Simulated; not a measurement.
# Geometry relaxation, with input and output: C$_{4}$Ge$_{3}$

The run: geometry relaxation of C$_{4}$Ge$_{3}$. Method and program: RKS PBE0-D4/def2-SVP.

The geometry: GFN2-xTB start.

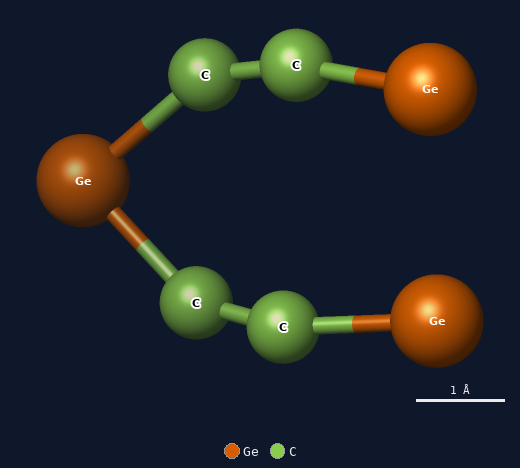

Figure 1. The structure as given in the input (ball-and-stick view, seen at a tilt). Sticks mark near contacts.

### Input file
```yaml
crystal:
  periodic: [false, false, false]
  atoms:
    - {symbol: Ge, position_ang: [0.268840, -2.399080, 0.595760]}
    - {symbol: Ge, position_ang: [1.217050, -0.380930, 2.098630]}
    - {symbol: Ge, position_ang: [-0.842790, 1.652610, -1.667070]}
    - {symbol: C, position_ang: [0.821490, 0.967190, 0.824110]}
    - {symbol: C, position_ang: [0.201280, 1.649950, 0.001450]}
    - {symbol: C, position_ang: [-1.024650, -0.265750, -1.265480]}
    - {symbol: C, position_ang: [-0.641230, -1.223990, -0.587400]}
basis:
  gaussian: {orbitals: def2-SVP}
hamiltonian: {xc: pbe0, dispersion: d4}
scf: {lower_state_search: "off"}
output: {orbitals: {seedname: orbitals}}
relax: {f_tol: 0.02, max_steps: 100}
```

Hardware: 4 threads of Arm Neoverse V2, 23 GiB of memory available, shared host.

Run as:
```bash
dft run in.yaml --threads 4 --pin off --events-out ev --progress --plain --max-ram 4787MiB
```

### Log
```
Functional definition: PBE0
  name "PBE0"
  cite "Adamo & Barone, J. Chem. Phys. 110, 6158 (1999) doi:10.1063/1.478522"
  cite "Perdew, Burke & Ernzerhof, Phys. Rev. Lett. 77, 3865 (1996) doi:10.1103/PhysRevLett.77.3865"
  parent pbe
  parameter a = 0.25
  parameter kappa = 0.804
  parameter beta = 0.06672455060314922
  exchange = (1 - a)*pbe_x(kappa = kappa, mu = beta*pi^2/3) + a*exact_x
  correlation = pbe_c(beta = beta)
these checks for a lower state are left out or cut short: stability, starts, cluster_reference, orbital_swaps, neighbouring_geometries, increment
1671 factors; integrals over basis functions are off by at most 3.2e-4 eV
mean field evaluation 1: about -173628.8521 eV, gradient 7.4e1 eV
mean field evaluation 2: about -173435.9725 eV, gradient 2.2e2 eV
mean field evaluation 4: about -173640.2906 eV, gradient 4.0e1 eV
mean field evaluation 8: about -173645.4795 eV, gradient 5.7e-1 eV
mean field evaluation 16: about -173645.5096 eV, gradient 1.7e-2 eV
mean field -173645.50960124 eV, -6381.3547766917 hartree, gradient 3.0e-6 eV, S^2 0.000000; 0 other end points of the search recorded, 0 dependent functions left out
the calculation of the forces begins
reference -173645.50962878 eV, -6381.3547777037 hartree; 60, 60 occupied and 92, 92 virtual orbitals, 1671 factors
relax step   1: F+E_penalty+E_count = -173645.87040638 eV  Δ(F+E_penalty+E_count) = +0.000e0 eV  max|allowed force component| = 9.704e-1 eV/Å  Δτ_max = 0.0000 Å  (25 SCF iters, accepted)
these checks for a lower state are left out or cut short: stability, starts, cluster_reference, orbital_swaps, neighbouring_geometries, increment
1671 factors; integrals over basis functions are off by at most 3.3e-4 eV
mean field evaluation 32: about -173645.2436 eV, gradient 1.9e1 eV
mean field -173645.57903709 eV, -6381.3573284120 hartree, gradient 3.3e-6 eV, S^2 0.000000; 0 other end points of the search recorded, 0 dependent functions left out
[... from here on the field's lines of each further geometry are left out, up to the last ...]
relax step   2: F+E_penalty+E_count = -173645.93667446 eV  Δ(F+E_penalty+E_count) = -6.627e-2 eV  max|allowed force component| = 7.524e-1 eV/Å  Δτ_max = 0.1738 Å  (32 SCF iters, accepted)
relax step   3: F+E_penalty+E_count = -173646.01684337 eV  Δ(F+E_penalty+E_count) = -8.017e-2 eV  max|allowed force component| = 5.301e-1 eV/Å  Δτ_max = 0.0598 Å  (27 SCF iters, accepted)
relax step   4: F+E_penalty+E_count = -173646.08009286 eV  Δ(F+E_penalty+E_count) = -6.325e-2 eV  max|allowed force component| = 4.946e-1 eV/Å  Δτ_max = 0.0789 Å  (30 SCF iters, accepted)
relax step   5: F+E_penalty+E_count = -173646.11727548 eV  Δ(F+E_penalty+E_count) = -3.718e-2 eV  max|allowed force component| = 4.554e-1 eV/Å  Δτ_max = 0.0525 Å  (25 SCF iters, accepted)
relax step   6: F+E_penalty+E_count = -173646.14921649 eV  Δ(F+E_penalty+E_count) = -3.194e-2 eV  max|allowed force component| = 3.152e-1 eV/Å  Δτ_max = 0.0689 Å  (27 SCF iters, accepted)
relax step   7: F+E_penalty+E_count = -173646.17311729 eV  Δ(F+E_penalty+E_count) = -2.390e-2 eV  max|allowed force component| = 2.404e-1 eV/Å  Δτ_max = 0.0977 Å  (25 SCF iters, accepted)
relax step   8: F+E_penalty+E_count = -173646.20847784 eV  Δ(F+E_penalty+E_count) = -3.536e-2 eV  max|allowed force component| = 6.225e-1 eV/Å  Δτ_max = 0.1987 Å  (29 SCF iters, accepted)
relax step   9: F+E_penalty+E_count = -173646.23698597 eV  Δ(F+E_penalty+E_count) = -2.851e-2 eV  max|allowed force component| = 6.385e-1 eV/Å  Δτ_max = 0.0656 Å  (25 SCF iters, accepted)
relax step  10: F+E_penalty+E_count = -173646.33619131 eV  Δ(F+E_penalty+E_count) = -9.921e-2 eV  max|allowed force component| = 6.116e-1 eV/Å  Δτ_max = 0.1950 Å  (29 SCF iters, accepted)
relax step  11: F+E_penalty+E_count = -173646.44437494 eV  Δ(F+E_penalty+E_count) = -1.082e-1 eV  max|allowed force component| = 6.482e-1 eV/Å  Δτ_max = 0.1927 Å  (29 SCF iters, accepted)
relax step  12: F+E_penalty+E_count = -173646.58897201 eV  Δ(F+E_penalty+E_count) = -1.446e-1 eV  max|allowed force component| = 8.809e-1 eV/Å  Δτ_max = 0.1950 Å  (28 SCF iters, accepted)
relax step  13: F+E_penalty+E_count = -173646.73308831 eV  Δ(F+E_penalty+E_count) = -1.441e-1 eV  max|allowed force component| = 5.741e-1 eV/Å  Δτ_max = 0.1949 Å  (28 SCF iters, accepted)
relax step  14: F+E_penalty+E_count = -173646.77634642 eV  Δ(F+E_penalty+E_count) = -4.326e-2 eV  max|allowed force component| = 3.606e-1 eV/Å  Δτ_max = 0.2000 Å  (29 SCF iters, accepted)
relax step  15: F+E_penalty+E_count = -173646.73767434 eV  Δ(F+E_penalty+E_count) = +3.867e-2 eV  max|allowed force component| = 1.800e0 eV/Å  Δτ_max = 0.1446 Å  (30 SCF iters, rejected (line search))
relax step  16: F+E_penalty+E_count = -173646.82845942 eV  Δ(F+E_penalty+E_count) = -5.211e-2 eV  max|allowed force component| = 1.611e-1 eV/Å  Δτ_max = 0.0704 Å  (23 SCF iters, accepted)
relax step  17: F+E_penalty+E_count = -173646.83555917 eV  Δ(F+E_penalty+E_count) = -7.100e-3 eV  max|allowed force component| = 1.749e-1 eV/Å  Δτ_max = 0.0491 Å  (22 SCF iters, accepted)
the calculation of the forces begins
reference -173646.48947346 eV, -6381.3907863316 hartree; 60, 60 occupied and 92, 92 virtual orbitals, 1671 factors
relax step  18: F+E_penalty+E_count = -173646.83633624 eV  Δ(F+E_penalty+E_count) = -7.771e-4 eV  max|allowed force component| = 4.710e-2 eV/Å  Δτ_max = 0.0127 Å  (26 SCF iters, accepted)
these checks for a lower state are left out or cut short: stability, starts, cluster_reference, orbital_swaps, neighbouring_geometries, increment
1671 factors; integrals over basis functions are off by at most 4.1e-4 eV
mean field -173646.48943174 eV, -6381.3907847986 hartree, gradient 1.6e-6 eV, S^2 0.000000; 0 other end points of the search recorded, 0 dependent functions left out
the calculation of the forces begins
reference -173646.48945694 eV, -6381.3907857247 hartree; 60, 60 occupied and 92, 92 virtual orbitals, 1671 factors
relax step  19: F+E_penalty+E_count = -173646.83646907 eV  Δ(F+E_penalty+E_count) = -1.328e-4 eV  max|allowed force component| = 8.272e-3 eV/Å  Δτ_max = 0.0026 Å  (19 SCF iters, accepted)
```

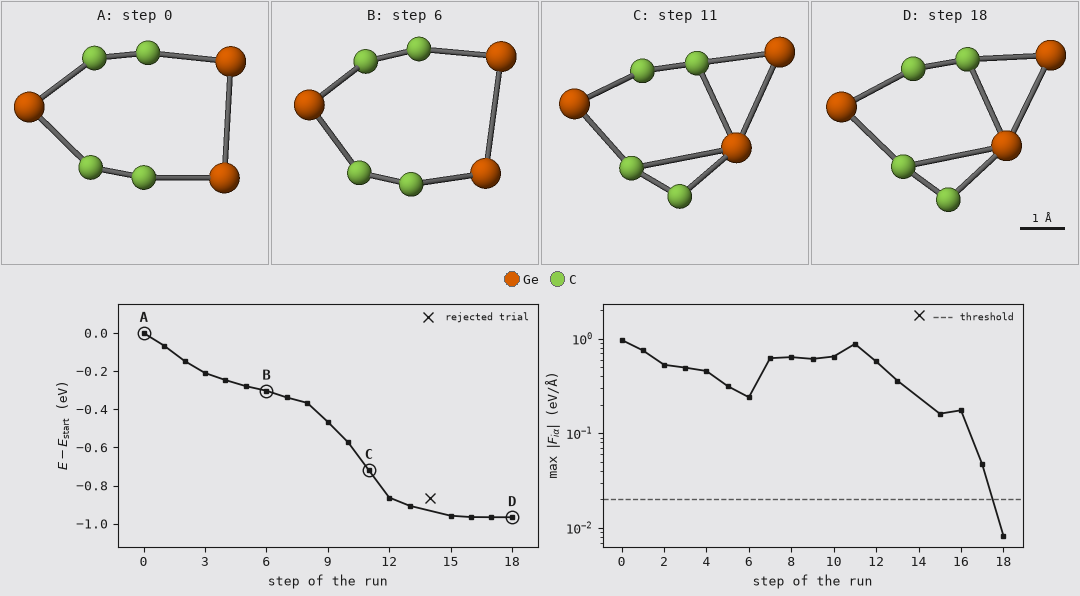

Figure 2. Frames of the relaxation (ball-and-stick view, seen at a tilt) above the curves, on which the letters mark them (the first geometry is step 0 here and step 1 in the log).

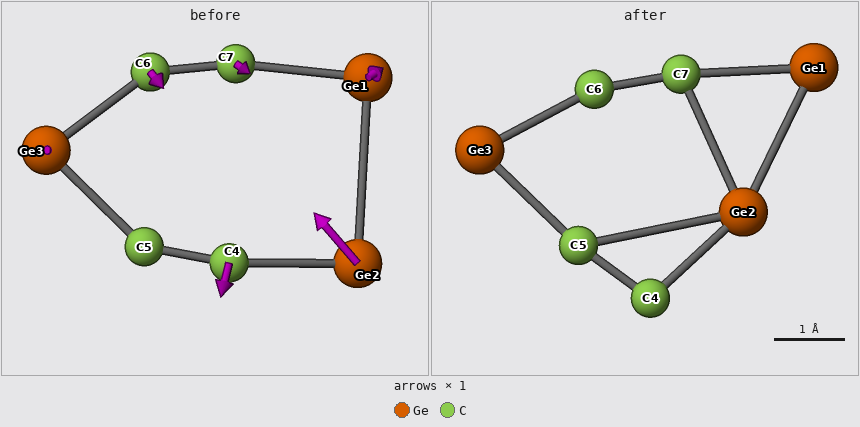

Figure 3. Before (left) and after (right) the relaxation, at one scale (ball-and-stick view, seen at a tilt). The pink arrows give the displacements, at true length. The energy falls by 0.966 eV in 18 geometry steps. The largest force component goes from 0.97 to 0.0083 eV/Å. The line search rejected the trial step at point 14 (counted from 0) and went back. The largest move after the best rigid fit is that of Ge2, 0.97 Å. Largest moves by element: Ge 0.97 Å, C 0.52 Å. Distances before and after: Ge2–C7 3.373 → 2.201 Å, Ge2–C5 3.091 → 2.438 Å, Ge1–Ge2 2.689 → 2.390 Å, Ge3–C6 1.968 → 1.901 Å. New bonds form: Ge2–C7 (3.37 → 2.20 Å). Among the angles that change: Ge1–Ge2–C4 94.8° → 159.6°, Ge2–C4–C5 160.8° → 99.7°, Ge2–Ge1–C7 93.0° → 60.3°. (Atoms are counted from 1 in the order of the input.)

```
Total energy: -173646.83649427 eV, -6381.4035391111 hartree
Atom 0 at     0.170179    -2.697642     0.706347 Å, force    -0.003333     0.005359    -0.003916 eV/Å
Atom 1 at     0.820400    -0.452483     1.205753 Å, force     0.001894    -0.005639     0.000621 eV/Å
Atom 2 at    -0.934247     1.611204    -1.565132 Å, force     0.001649     0.002241     0.002576 eV/Å
Atom 3 at     0.954747     1.409760     1.059132 Å, force    -0.003494     0.004480    -0.004145 eV/Å
Atom 4 at     0.225356     1.596650     0.027409 Å, force     0.001255     0.004602     0.001379 eV/Å
Atom 5 at    -0.783674    -0.208164    -1.035664 Å, force     0.000104    -0.002770    -0.001804 eV/Å
Atom 6 at    -0.452772    -1.259326    -0.397846 Å, force     0.001925    -0.008272     0.005290 eV/Å
Dipole moment:    -0.020223    -0.405853     0.043297 e Å
Checks for a lower state left out: stability, starts, cluster_reference, orbital_swaps, neighbouring_geometries, increment
```

### Trajectory as extended XYZ (Å, eV, eV/Å), 14 of the 19 frames kept, from step=1 to step=19
```
7
Properties=species:S:1:pos:R:3:forces:R:3 step=1 energy=-173645.87041
Ge    0.2688   -2.3991    0.5958   -0.0900  -0.3081  -0.2355
Ge    1.2170   -0.3809    2.0986   -0.1034   0.4088  -0.0513
Ge   -0.8428    1.6526   -1.6671    0.2402  -0.1011  -0.0102
C     0.8215    0.9672    0.8241    0.9704  -0.3558   0.8463
C     0.2013    1.6500    0.0014   -0.6463   0.7317  -0.4160
C    -1.0247   -0.2657   -1.2655   -0.5997   0.5001  -0.4499
C    -0.6412   -1.2240   -0.5874    0.2287  -0.8755   0.3165
7
Properties=species:S:1:pos:R:3:forces:R:3 step=2 energy=-173645.93667
Ge    0.2289   -2.5072    0.5201    0.0186   0.3364   0.0506
Ge    1.2310   -0.3017    2.1043   -0.2035  -0.0770  -0.1977
Ge   -0.7813    1.5986   -1.6482    0.2808  -0.1220  -0.1158
C     0.8756    1.1130    0.9017    0.4822  -0.4108  -0.0108
C     0.2362    1.7474    0.0394   -0.7524  -0.0526  -0.0748
C    -1.1113   -0.3157   -1.2498   -0.0495   0.1890   0.3673
C    -0.6791   -1.3344   -0.6675    0.2239   0.1369  -0.0188
7
Properties=species:S:1:pos:R:3:forces:R:3 step=4 energy=-173646.08009
Ge    0.2618   -2.4531    0.5498   -0.0468   0.0777  -0.1182
Ge    1.1904   -0.3477    2.0480   -0.1462   0.1529  -0.2115
Ge   -0.7114    1.5890   -1.7007    0.1955  -0.4779   0.4946
C     0.8957    1.0537    0.8334   -0.0882   0.4166  -0.2598
C     0.1256    1.7091    0.0784    0.1291  -0.3334   0.2197
C    -1.1420   -0.2608   -1.1546    0.2235  -0.2263   0.0811
C    -0.6201   -1.2902   -0.6542   -0.2669   0.3903  -0.2060
7
Properties=species:S:1:pos:R:3:forces:R:3 step=5 energy=-173646.11727
Ge    0.2613   -2.4436    0.5416   -0.0005  -0.0402  -0.0832
Ge    1.1828   -0.3441    2.0159   -0.1174   0.0966  -0.0728
Ge   -0.6713    1.5567   -1.6906    0.0978  -0.3274   0.3724
C     0.9165    1.0819    0.8359   -0.2471   0.4554  -0.3913
C     0.0992    1.7118    0.1044    0.2971  -0.3742   0.2726
C    -1.1578   -0.2643   -1.1453    0.1904  -0.1642   0.0424
C    -0.6309   -1.2983   -0.6619   -0.2202   0.3539  -0.1401
7
Properties=species:S:1:pos:R:3:forces:R:3 step=7 energy=-173646.17312
Ge    0.3270   -2.4734    0.4764    0.0835   0.0119  -0.0412
Ge    1.0449   -0.3259    1.9469   -0.1186  -0.0557  -0.0048
Ge   -0.6042    1.4861   -1.6523   -0.0714   0.1259  -0.1126
C     0.9902    1.1473    0.8058    0.0727   0.0676   0.0106
C     0.0978    1.7350    0.1372    0.0616  -0.1188   0.0213
C    -1.1883   -0.2654   -1.0880   -0.0553   0.0967  -0.1137
C    -0.6674   -1.3037   -0.6260    0.0275  -0.1276   0.2404
7
Properties=species:S:1:pos:R:3:forces:R:3 step=8 energy=-173646.20848
Ge    0.4489   -2.5027    0.3970   -0.1343   0.4230  -0.0695
Ge    0.8530   -0.3275    1.8952   -0.0329   0.0648  -0.3759
Ge   -0.5802    1.4573   -1.6501   -0.1181   0.2245  -0.1384
C     1.0628    1.1819    0.7812    0.2900  -0.4569   0.6225
C     0.1406    1.7411    0.1355   -0.2389   0.0448  -0.3663
C    -1.2092   -0.2603   -1.0305   -0.0614   0.2316  -0.1548
C    -0.7160   -1.2898   -0.5283    0.2956  -0.5318   0.4823
7
Properties=species:S:1:pos:R:3:forces:R:3 step=9 energy=-173646.23699
Ge    0.4859   -2.4967    0.3819   -0.1864   0.3671  -0.0811
Ge    0.8002   -0.3490    1.8628   -0.0200   0.2213  -0.4564
Ge   -0.5820    1.4572   -1.6628   -0.1256   0.1783  -0.0581
C     1.0717    1.1932    0.7961    0.2235  -0.5134   0.6385
C     0.1611    1.7358    0.1192   -0.2164  -0.0078  -0.3634
C    -1.2074   -0.2557   -1.0091    0.0152   0.2100  -0.1357
C    -0.7296   -1.2847   -0.4882    0.3097  -0.4554   0.4563
7
Properties=species:S:1:pos:R:3:forces:R:3 step=11 energy=-173646.44437
Ge    0.5566   -2.5745    0.3667   -0.2475   0.0445   0.1563
Ge    0.5625   -0.4280    1.5736    0.1661   0.4080  -0.5019
Ge   -0.6545    1.5075   -1.7011   -0.1989  -0.1749   0.2350
C     1.0808    1.2775    0.8983   -0.6482   0.0050  -0.1968
C     0.2393    1.6945    0.0321    0.4893  -0.5690   0.4429
C    -1.0864   -0.2255   -0.8963    0.1989   0.2992  -0.1538
C    -0.6983   -1.2514   -0.2734    0.2403  -0.0128   0.0184
7
Properties=species:S:1:pos:R:3:forces:R:3 step=12 energy=-173646.58897
Ge    0.4804   -2.6651    0.4527   -0.3509   0.0617   0.1511
Ge    0.5772   -0.4570    1.3814    0.4147   0.7224  -0.1515
Ge   -0.7229    1.5438   -1.6886   -0.2046  -0.1859   0.1631
C     1.0499    1.3560    0.9725   -0.8809  -0.1588  -0.5943
C     0.2370    1.6508    0.0171    0.7111  -0.5113   0.8692
C    -0.9890   -0.2024   -0.8984    0.0993   0.3296  -0.1392
C    -0.6326   -1.2261   -0.2366    0.2113  -0.2577  -0.2984
7
Properties=species:S:1:pos:R:3:forces:R:3 step=13 energy=-173646.73309
Ge    0.3397   -2.7368    0.5668   -0.2649   0.5741   0.0681
Ge    0.6891   -0.4441    1.2493    0.2764   0.0058   0.1557
Ge   -0.7944    1.5704   -1.6557   -0.1717   0.0060   0.1057
C     1.0037    1.4069    1.0297   -0.5488   0.0210  -0.5404
C     0.2156    1.6256    0.0350    0.5407  -0.2355   0.5415
C    -0.9066   -0.1942   -0.9400    0.1001   0.0874  -0.0500
C    -0.5471   -1.2278   -0.2851    0.0681  -0.4589  -0.2806
7
Properties=species:S:1:pos:R:3:forces:R:3 step=15 energy=-173646.73767 accepted=F
Ge    0.2107   -2.6845    0.6875   -0.0026   0.0213   0.0775
Ge    0.8324   -0.4435    1.2363   -0.2155  -1.4328   0.0191
Ge   -0.8905    1.6015   -1.5694   -0.3300   0.2553  -0.4546
C     0.9262    1.3400    1.0455   -0.0147   1.7999  -0.4382
C     0.2333    1.6584    0.0230    0.3580  -0.6030   0.6627
C    -0.8335   -0.2270   -1.0481    0.2559  -0.0652   0.3619
C    -0.4786   -1.2449   -0.3749   -0.0511   0.0244  -0.2284
7
Properties=species:S:1:pos:R:3:forces:R:3 step=16 energy=-173646.82846
Ge    0.1923   -2.6950    0.7022   -0.0482  -0.0183  -0.0481
Ge    0.7771   -0.4437    1.2284    0.1007   0.0792  -0.0840
Ge   -0.9357    1.6123   -1.5603    0.0562  -0.0277   0.0324
C     0.9901    1.4138    1.0455   -0.1611  -0.1027  -0.0152
C     0.2288    1.5967    0.0343    0.0262   0.0056  -0.0126
C    -0.7922   -0.2114   -1.0352    0.0031  -0.0173  -0.0101
C    -0.4604   -1.2727   -0.4149    0.0231   0.0813   0.1375
7
Properties=species:S:1:pos:R:3:forces:R:3 step=18 energy=-173646.83634
Ge    0.1699   -2.6985    0.7043    0.0144  -0.0122   0.0249
Ge    0.8206   -0.4513    1.2042    0.0025  -0.0206   0.0120
Ge   -0.9320    1.6116   -1.5659   -0.0040  -0.0368   0.0099
C     0.9548    1.4113    1.0594   -0.0020  -0.0009  -0.0019
C     0.2245    1.5976    0.0281    0.0042   0.0004  -0.0028
C    -0.7841   -0.2097   -1.0339   -0.0087   0.0471  -0.0225
C    -0.4537   -1.2610   -0.3962   -0.0064   0.0230  -0.0196
7
Properties=species:S:1:pos:R:3:forces:R:3 step=19 energy=-173646.83647
Ge    0.1702   -2.6976    0.7063   -0.0033   0.0054  -0.0039
Ge    0.8204   -0.4525    1.2058    0.0019  -0.0056   0.0006
Ge   -0.9342    1.6112   -1.5651    0.0016   0.0022   0.0026
C     0.9547    1.4098    1.0591   -0.0035   0.0045  -0.0041
C     0.2254    1.5966    0.0274    0.0013   0.0046   0.0014
C    -0.7837   -0.2082   -1.0357    0.0001  -0.0028  -0.0018
C    -0.4528   -1.2593   -0.3978    0.0019  -0.0083   0.0053
```

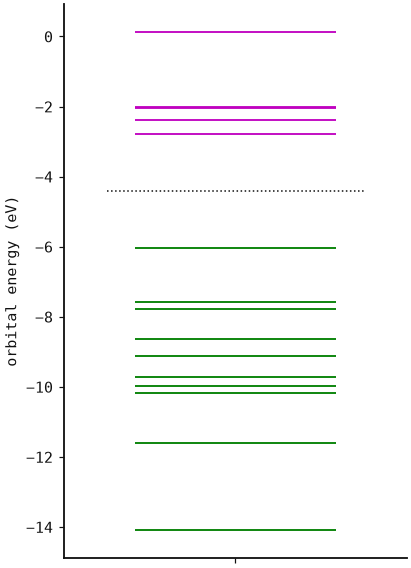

Figure 4. Orbital energies near the frontier; the dotted line parts filled from empty levels, and levels within 0.02 eV of each other stand side by side. Highest filled −6.05 eV, lowest empty −2.79 eV, 3.26 eV apart.

### Summary

```csv
quantity,value
outcome,converged
total energy,−173646.8365 eV
mean-field energy,−173646.4895 eV
dispersion energy,−0.3470 eV
HOMO,−6.05 eV
LUMO,−2.79 eV
largest force (length of the vector) at the end,0.010 eV/Å
dipole moment,1.96 D
wall time,67 s (CPU time 4.1 min)
peak memory,0.53 GiB
```
